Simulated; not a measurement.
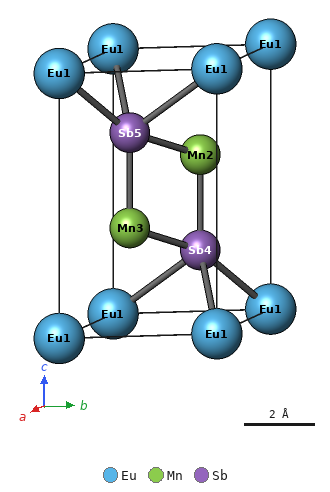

Fig. 1: The starting structure (ball-and-stick view of the cell of the calculation, seen slightly off an axis; atoms are numbered from 1 in the order of the input). An atom can appear more than once, as a periodic image. Near neighbours in the periodic cell (some may lie outside the picture): Eu has 6 Sb at 3.32 Å; Mn has 4 Sb at 2.77 to 2.80 Å; Sb has 3 Eu at 3.32 Å and 4 Mn at 2.77 to 2.80 Å.

# Geometry relaxation, with input and output: EuMn2Sb2 (part 1 of 3)

The run: geometry relaxation of EuMn2Sb2 (P-3m1, 5 atoms in the cell). Method and program: DFT PBE, scalar-relativistic, plane waves, PAW, spin-polarised.

The structure derives from an entry of the Crystallography Open Database. Figures and captions count atoms from 1; the log counts them from 0 in places.

**Input**
```yaml
crystal:
  lattice:
    - [4.58518449, 0.0, 0.0]
    - [-2.29259225, 3.97088625, 0.0]
    - [0.0, 0.0, 7.68544862]
  atoms:
    - { symbol: Eu, position: [0.0, 0.0, 0.0], spin: 1.54 }
    - { symbol: Mn, position: [0.3333333333, 0.6666666667, 0.62], spin: 4.45 }
    - { symbol: Mn, position: [0.6666666667, 0.3333333333, 0.38], spin: 4.45 }
    - { symbol: Sb, position: [0.3333333333, 0.6666666667, 0.26] }
    - { symbol: Sb, position: [0.6666666667, 0.3333333333, 0.74] }
basis:
  ecutwfc: 420
kpoints:
  mp_grid: { grid: [9, 9, 4] }
hamiltonian:
  xc: pbe
scf:
  occupations: { method: gaussian, width: 0.05 }
  lower_state_search: "off"
output:
  forces: true
  stress: true
  eigenvalues: true
  populations: true
  hubbard: { sites: [{ species: Eu, l: f }] }
  write_density: true
  write_potential: true
  elf: true
  volumetric_format: npy
magnetization:
  spin_polarized: true
relax:
  adjacent_minimum: "off"
  f_tol: 0.005
  max_steps: 80
  cell: { stress_tol: 0.05 }
```

Machine: 8 threads of Arm Neoverse V2, 24 GiB of memory available, shared host.

Command:
```bash
dft run input.yaml --threads 8 --pin off --max-ram 14336MiB --backend cpu --events-out ev --progress --plain --runs-dir out
```

**Output**
```
Eu: projections on atomic orbitals take those of the free atom [Kr 4d10] 4f7 5s2 5p6 5d0 6s2, of charge +0.00 (hamiltonian.pseudopotentials.projection_atoms); the dataset's partial waves leave at most 1.0e-3 of an orbital's norm unspanned inside its sphere
Engine: dft, aarch64-unknown-linux-gnu
Pseudopotentials: kind: paw
Pseudopotential: Eu, paw, valence charge 17, recommended cutoff 420 eV (normal), Eu.paw
Pseudopotential: Mn, paw, valence charge 15, recommended cutoff 420 eV (normal), Mn.paw
Pseudopotential: Sb, paw, valence charge 15, recommended cutoff 420 eV (normal), Sb.paw
Functional definition: PBE
  parameter kappa = 0.804
  parameter beta = 0.06672455060314922
  exchange = pbe_x(kappa = kappa, mu = beta*pi^2/3)
  correlation = pbe_c(beta = beta)
Crystal: 5 atoms, lattice volume = 139.931 Å³
Basis set: ecut = 420 eV, 2719 PW (Γ), exchange–correlation on 64×64×108 points (8 copies of the dense FFT grid, shifted against one another)
Bands: 53, of which v1, the nominal top of the filled ones, is band 39 counted from 1 (38 counted from 0)
Symmetry: 12 space group operations
Space group: P-3m1 (ITA 164), of the structure as read, at distance tolerance 5.2e-5 Å
Magnetic group: BNS 164.85 (UNI 1315), of the structure as read, at distance tolerance 5.2e-5 Å
k-points: 43 of 324
Non-local potential: Eu, projectors of the file, l = 0: 3, l = 1: 2, l = 2: 2, l = 3: 3
Non-local potential: Mn, projectors of the file, l = 0: 3, l = 1: 2, l = 2: 3, l = 3: 1
Non-local potential: Sb, projectors of the file, l = 0: 2, l = 1: 2, l = 2: 2, l = 3: 2
PAW form: soft (Blöchl's): semilocal exchange-correlation on the pseudo side does not see the compensation charge
PAW one-centre angular grid: Eu, 590 points (default); XC on 64 Gauss nodes
PAW one-centre angular grid: Mn, 590 points (default); XC on 64 Gauss nodes
PAW one-centre angular grid: Sb, 590 points (default); XC on 64 Gauss nodes
Initial density: superposition of atomic densities (chi_scale 0.1, normalization cell)
Starting moments: Σ|m| = 10.44 μB on 3 of 5 sites
Initial wavefunctions: pseudopotential atomic-orbital guess
Functional: x = pbe(κ = 0.804, μ = 0.2195149727645171), c = pbe(β = 0.06672455060314922)
SCF iter   1: F=—  HF=-29528.155035 eV  |F-HF|=—  |Δ(HF+E_count)|=         —  Δρ=2.57e-1 (↑2.57e-1 ↓1.95e-1)  dr2=6.34e0  dr2_m=6.53e1  M=15.390 μB ∫|m|=15.494 μB  β_m=1.00  ethr=3.10e-3  ⟨swp⟩=6.3  Hψ=15872  notcnv=0  defer=4
preconditioner: auto → Kerker (q_TF=auto, 2.470 Å⁻¹)  [metal: Δε(μ)=0.002 eV  Ē_g=4.703 eV  σ=0.050 eV  W_gap=0.02  n_scr=36 (ndim 8)  ℏωp=18.0 eV  f_vac=0.007  D(μ)=20.49/eV (n_scr^D=312)]
spin=Collinear: Kerker preconditioning applied to the charge; magnetization (m = ρ↑ − ρ↓) channel mixes plain (no charge-response kernel on spin).
SCF iter   2: F=—  HF=-29522.243262 eV  |F-HF|=—  |Δ(HF+E_count)|=    5.91e0  Δρ=2.30e-1 (↑2.30e-1 ↓1.01e-1)  dr2=1.57e2  dr2_m=1.42e1  M=9.611 μB ∫|m|=10.012 μB  β_m=0.30  ethr=3.10e-3  ⟨swp⟩=3.4  Hψ=10726  notcnv=0  defer=290
SCF iter   3: F=—  HF=-29524.674151 eV  |F-HF|=—  |Δ(HF+E_count)|=    2.43e0  Δρ=9.29e-2 (↑9.29e-2 ↓5.95e-2)  dr2=2.41e0  dr2_m=7.29e0  M=15.964 μB ∫|m|=16.133 μB  β_m=1.00  ethr=3.10e-3  ⟨swp⟩=3.3  Hψ=8426  notcnv=0  defer=282
SCF iter   4: F=—  HF=-29524.881983 eV  |F-HF|=—  |Δ(HF+E_count)|=   2.08e-1  Δρ=3.31e-2 (↑3.31e-2 ↓1.04e-2)  dr2=2.12e0  dr2_m=3.70e-1  M=16.208 μB ∫|m|=16.419 μB  β_m=1.00  ethr=3.10e-3  ⟨swp⟩=2.2  Hψ=6646  notcnv=0  defer=280
SCF iter   5: F=—  HF=-29529.249915 eV  |F-HF|=—  |Δ(HF+E_count)|=    4.37e0  Δρ=1.58e-2 (↑1.58e-2 ↓5.46e-3)  dr2=6.99e-1  dr2_m=5.27e-2  M=16.061 μB ∫|m|=16.300 μB  β_m=0.30  ethr=2.75e-3  ⟨swp⟩=2.8  Hψ=8837  notcnv=0  defer=270
Mixer restart at iter 5: flushing history
spin-set hold released at iteration 5 (site moments contracting): the magnetisation degrees of freedom join the quasi-Newton model from the next iteration; the mixer history was flushed
SCF iter   6: F=—  HF=-29531.618576 eV  |F-HF|=—  |Δ(HF+E_count)|=    2.37e0  Δρ=6.46e-3 (↑3.66e-3 ↓6.46e-3)  dr2=1.52e-1  dr2_m=1.35e-2  M=15.960 μB ∫|m|=16.191 μB  β_m=0.54  ethr=9.08e-4  ⟨swp⟩=3.5  Hψ=10216  notcnv=0  defer=271
SCF iter   7: F=—  HF=-29534.183196 eV  |F-HF|=—  |Δ(HF+E_count)|=    2.56e0  Δρ=1.48e-2 (↑1.48e-2 ↓5.30e-3)  dr2=6.16e-1  dr2_m=3.86e-2  M=16.089 μB ∫|m|=16.323 μB  β_m=0.45  ethr=1.97e-4  ⟨swp⟩=3.4  Hψ=9909  notcnv=0  defer=275
SCF iter   8: F=—  HF=-29534.154326 eV  |F-HF|=—  |Δ(HF+E_count)|=   2.89e-2  Δρ=9.96e-3 (↑9.96e-3 ↓4.50e-3)  dr2=9.58e-2  dr2_m=5.69e-2  M=15.772 μB ∫|m|=15.994 μB  β_m=0.68  ethr=1.97e-4  ⟨swp⟩=4.1  Hψ=11126  notcnv=0  defer=403
SCF iter   9: F=—  HF=-29534.162694 eV  |F-HF|=—  |Δ(HF+E_count)|=   8.37e-3  Δρ=4.74e-3 (↑4.74e-3 ↓1.18e-3)  dr2=1.71e-2  dr2_m=1.05e-2  M=15.837 μB ∫|m|=16.062 μB  β_m=0.78  ethr=1.24e-4  ⟨swp⟩=2.3  Hψ=5555  notcnv=0  defer=405
SCF iter  10: F=—  HF=-29534.163631 eV  |F-HF|=—  |Δ(HF+E_count)|=   9.37e-4  Δρ=1.90e-3 (↑1.90e-3 ↓5.88e-4)  dr2=7.20e-3  dr2_m=9.29e-4  M=15.873 μB ∫|m|=16.102 μB  β_m=0.65  ethr=2.22e-5  ⟨swp⟩=2.7  Hψ=7056  notcnv=0  defer=405
SCF iter  11: F=—  HF=-29534.162893 eV  |F-HF|=—  |Δ(HF+E_count)|=   7.38e-4  Δρ=8.62e-4 (↑8.62e-4 ↓2.06e-4)  dr2=1.80e-3  dr2_m=2.04e-4  M=15.871 μB ∫|m|=16.100 μB  β_m=0.83  ethr=9.36e-6  ⟨swp⟩=2.2  Hψ=5472  notcnv=0  defer=405
SCF iter  12: F=—  HF=-29534.162901 eV  |F-HF|=—  |Δ(HF+E_count)|=   8.10e-6  Δρ=2.45e-4 (↑2.45e-4 ↓1.18e-4)  dr2=1.97e-4  dr2_m=1.79e-5  M=15.857 μB ∫|m|=16.087 μB  β_m=0.91  ethr=2.34e-6  ⟨swp⟩=2.3  Hψ=6190  notcnv=0  defer=405
SCF iter  13: F=—  HF=-29534.162905 eV  |F-HF|=—  |Δ(HF+E_count)|=   3.96e-6  Δρ=1.39e-4 (↑1.39e-4 ↓4.37e-5)  dr2=5.27e-5  dr2_m=5.18e-6  M=15.859 μB ∫|m|=16.088 μB  β_m=0.93  ethr=2.55e-7  ⟨swp⟩=1.5  Hψ=4852  notcnv=0  defer=405
SCF iter  14: F=—  HF=-29534.162901 eV  |F-HF|=—  |Δ(HF+E_count)|=   4.41e-6  Δρ=1.32e-4 (↑1.32e-4 ↓3.48e-5)  dr2=3.70e-5  dr2_m=5.94e-6  M=15.863 μB ∫|m|=16.093 μB  β_m=0.97  ethr=6.84e-8  ⟨swp⟩=2.0  Hψ=5196  notcnv=0  defer=404
SCF iter  15: F=—  HF=-29534.162900 eV  |F-HF|=—  |Δ(HF+E_count)|=   1.28e-6  Δρ=4.84e-5 (↑4.84e-5 ↓1.45e-5)  dr2=6.02e-6  dr2_m=8.10e-7  M=15.862 μB ∫|m|=16.092 μB  β_m=0.85  ethr=4.81e-8  ⟨swp⟩=1.0  Hψ=4162  notcnv=0  defer=404
SCF iter  16: F=—  HF=-29534.162900 eV  |F-HF|=—  |Δ(HF+E_count)|=   1.07e-8  Δρ=2.98e-5 (↑2.98e-5 ↓8.94e-6)  dr2=2.30e-6  dr2_m=2.86e-7  M=15.861 μB ∫|m|=16.091 μB  β_m=0.77  ethr=7.81e-9  ⟨swp⟩=1.3  Hψ=4315  notcnv=0  defer=404
SCF iter  17: F=—  HF=-29534.162900 eV  |F-HF|=—  |Δ(HF+E_count)|=   8.31e-8  Δρ=9.57e-6 (↑9.57e-6 ↓2.11e-6)  dr2=2.03e-7  dr2_m=2.98e-8  M=15.861 μB ∫|m|=16.091 μB  β_m=0.73  ethr=2.98e-9  ⟨swp⟩=1.1  Hψ=4160  notcnv=0  defer=404
iter 18 did not close the SCF: its close was put off until two iterations running show no level that it waits for move by more than its bar (scf_convergence_deferred on its scf_iter line)
SCF iter  18: F=-29534.162900 eV  HF=-29534.162900 eV  |F-HF|=5.24e-10  |Δ(HF+E_count)|=   8.46e-9  Δρ=5.01e-7 (↑2.58e-7 ↓5.01e-7)  dr2=1.15e-9  dr2_m=4.95e-11  M=15.861 μB ∫|m|=16.091 μB  β_m=0.83  ethr=1.30e-10  ⟨swp⟩=16.6  Hψ=31822  notcnv=0
iter 19 did not close the SCF: its close was put off until two iterations running show no level that it waits for move by more than its bar (scf_convergence_deferred on its scf_iter line)
SCF iter  19: F=-29534.162900 eV  HF=-29534.162900 eV  |F-HF|=1.07e-9  |Δ(HF+E_count)|=  3.06e-10  Δρ=4.42e-7 (↑4.42e-7 ↓4.19e-7)  dr2=1.18e-9  dr2_m=3.50e-11  M=15.861 μB ∫|m|=16.091 μB  β_m=0.83  ethr=1.49e-12  ⟨swp⟩=5.7  Hψ=23486  notcnv=0
SCF iter  20: F=-29534.162900 eV  HF=-29534.162900 eV  |F-HF|=2.15e-10  |Δ(HF+E_count)|=  7.64e-11  Δρ=3.02e-7 (↑3.02e-7 ↓1.01e-7)  dr2=2.42e-10  dr2_m=2.52e-11  M=15.861 μB ∫|m|=16.091 μB  ethr=1.49e-12  ⟨swp⟩=5.6  Hψ=22383  notcnv=0
SCF 1 converged in 20 iterations: F = -29534.162900 eV  dr2 = 2.42e-10
  greatest PAW one-centre occupation: 1.003 electrons in one spin orbital (limit 2), on the Mn atom at site 2 (counted from 0), in its partial waves of l = 1
relax step   1: F+E_penalty+E_count = -29534.16289967 eV  Δ(F+E_penalty+E_count) = +0.000e0 eV  max|allowed force component| = 1.369e-1 eV/Å  Δτ_max = 0.0000 Å  P = -1.641 GPa  Ω = 139.931 Å³  (20 SCF iters, dr2 threshold 1.00e-7 eV, accepted)
Crystal: 5 atoms, lattice volume = 133.373 Å³
Basis set: ecut = 420 eV, 2623 PW (Γ), exchange–correlation on 64×64×108 points (8 copies of the dense FFT grid, shifted against one another)
Initial density: handed on by an earlier stage of this run
Starting moments: Σ|m| = 10.44 μB on 3 of 5 sites; this step starts from the density that it was given
Initial wavefunctions: those handed on with the density
iter 1 solved again at ethr=2.01e-5 eV; its pass at ethr=3.10e-3 eV (dr2=1.55e-2 eV) is discarded
SCF iter   1: F=—  HF=-29534.174367 eV  |F-HF|=—  |Δ(HF+E_count)|=         —  Δρ=7.07e-3 (↑6.52e-3 ↓7.07e-3)  dr2=1.65e-2  dr2_m=5.45e-2  M=15.690 μB ∫|m|=15.922 μB  β_m=0.30  ethr=2.01e-5  ⟨swp⟩=2.5  Hψ=23704  notcnv=0
preconditioner: auto → Kerker (q_TF=auto, 2.490 Å⁻¹)  [metal: Δε(μ)=0.005 eV  Ē_g=8.297 eV  σ=0.050 eV  W_gap=0.06  n_scr=36 (ndim 8)  ℏωp=20.1 eV  f_vac=0.015  D(μ)=5.01/eV (n_scr^D=36)]
spin=Collinear: Kerker preconditioning applied to the charge; magnetization (m = ρ↑ − ρ↓) channel mixes plain (no charge-response kernel on spin).
SCF iter   2: F=—  HF=-29534.186823 eV  |F-HF|=—  |Δ(HF+E_count)|=   1.25e-2  Δρ=6.08e-3 (↑6.08e-3 ↓4.95e-3)  dr2=1.89e-2  dr2_m=3.65e-2  M=15.722 μB ∫|m|=15.956 μB  β_m=0.65  ethr=2.01e-5  ⟨swp⟩=2.1  Hψ=6288  notcnv=0
SCF iter   3: F=—  HF=-29534.207672 eV  |F-HF|=—  |Δ(HF+E_count)|=   2.08e-2  Δρ=1.10e-2 (↑1.10e-2 ↓5.19e-3)  dr2=2.63e-1  dr2_m=3.84e-2  M=15.435 μB ∫|m|=15.684 μB  β_m=0.32  ethr=2.01e-5  ⟨swp⟩=2.4  Hψ=7237  notcnv=0  recentre
SCF iter   4: F=—  HF=-29534.198643 eV  |F-HF|=—  |Δ(HF+E_count)|=   9.03e-3  Δρ=2.03e-3 (↑2.03e-3 ↓1.75e-3)  dr2=3.09e-3  dr2_m=4.19e-3  M=15.683 μB ∫|m|=15.926 μB  β_m=0.53  ethr=2.01e-5  ⟨swp⟩=2.1  Hψ=7715  notcnv=0  defer=40
SCF iter   5: F=—  HF=-29534.200194 eV  |F-HF|=—  |Δ(HF+E_count)|=   1.55e-3  Δρ=3.84e-4 (↑2.51e-4 ↓3.84e-4)  dr2=4.00e-4  dr2_m=6.10e-5  M=15.655 μB ∫|m|=15.903 μB  β_m=0.53  ethr=4.01e-6  ⟨swp⟩=2.2  Hψ=7659  notcnv=0  defer=40
SCF iter   6: F=—  HF=-29534.200175 eV  |F-HF|=—  |Δ(HF+E_count)|=   1.92e-5  Δρ=2.60e-4 (↑2.60e-4 ↓1.08e-4)  dr2=9.93e-5  dr2_m=2.99e-5  M=15.656 μB ∫|m|=15.905 μB  β_m=0.61  ethr=5.20e-7  ⟨swp⟩=2.0  Hψ=5241  notcnv=0  defer=40
SCF iter   7: F=—  HF=-29534.200173 eV  |F-HF|=—  |Δ(HF+E_count)|=   1.51e-6  Δρ=5.34e-5 (↑5.34e-5 ↓4.16e-5)  dr2=2.05e-5  dr2_m=6.29e-7  M=15.659 μB ∫|m|=15.908 μB  β_m=0.81  ethr=1.29e-7  ⟨swp⟩=1.9  Hψ=4948  notcnv=0  defer=40
SCF iter   8: F=—  HF=-29534.200175 eV  |F-HF|=—  |Δ(HF+E_count)|=   1.86e-6  Δρ=2.95e-5 (↑2.95e-5 ↓2.18e-5)  dr2=6.00e-6  dr2_m=2.61e-7  M=15.659 μB ∫|m|=15.908 μB  β_m=0.90  ethr=2.66e-8  ⟨swp⟩=1.8  Hψ=4877  notcnv=0  defer=40
SCF iter   9: F=—  HF=-29534.200176 eV  |F-HF|=—  |Δ(HF+E_count)|=   5.58e-7  Δρ=2.93e-5 (↑2.93e-5 ↓1.05e-5)  dr2=2.09e-6  dr2_m=3.08e-7  M=15.659 μB ∫|m|=15.907 μB  β_m=0.92  ethr=7.79e-9  ⟨swp⟩=2.2  Hψ=5669  notcnv=0  defer=40
SCF iter  10: F=-29534.200176 eV  HF=-29534.200176 eV  |F-HF|=2.29e-9  |Δ(HF+E_count)|=   3.08e-8  Δρ=2.33e-6 (↑1.91e-6 ↓2.33e-6)  dr2=3.77e-8  dr2_m=1.83e-9  M=15.658 μB ∫|m|=15.907 μB  ethr=6.49e-10  ⟨swp⟩=11.2  Hψ=31008  notcnv=0
the search or the solves at the SCF's close seem to have found levels that the self-consistency loop had missed (the run counts 1). By its estimate they hold under 1e-12 electrons; where the run keeps them, the occupations were computed again with them
SCF 2 converged in 10 iterations: F = -29534.200176 eV  dr2 = 3.77e-8
relax step   2: F+E_penalty+E_count = -29534.20017568 eV  Δ(F+E_penalty+E_count) = -3.728e-2 eV  max|allowed force component| = 3.359e-2 eV/Å  Δτ_max = 0.0173 Å  P = +0.168 GPa  Ω = 133.373 Å³  energy of the carried Pulay correction = +2.158e-3 eV  (10 SCF iters, dr2 threshold 5.00e-7 eV, accepted)
Crystal: 5 atoms, lattice volume = 134.014 Å³
Basis set: ecut = 420 eV, 2635 PW (Γ), exchange–correlation on 64×64×108 points (8 copies of the dense FFT grid, shifted against one another)
iter 1 solved again at ethr=5.04e-7 eV; its pass at ethr=3.10e-3 eV (dr2=3.88e-4 eV) is discarded
```

Run time: the PBE cell relaxation behind this (5 atoms in its input) took 35 s (wall time) on 8 threads of Arm Neoverse V2. The machine was shared with other jobs. The program was a development build.
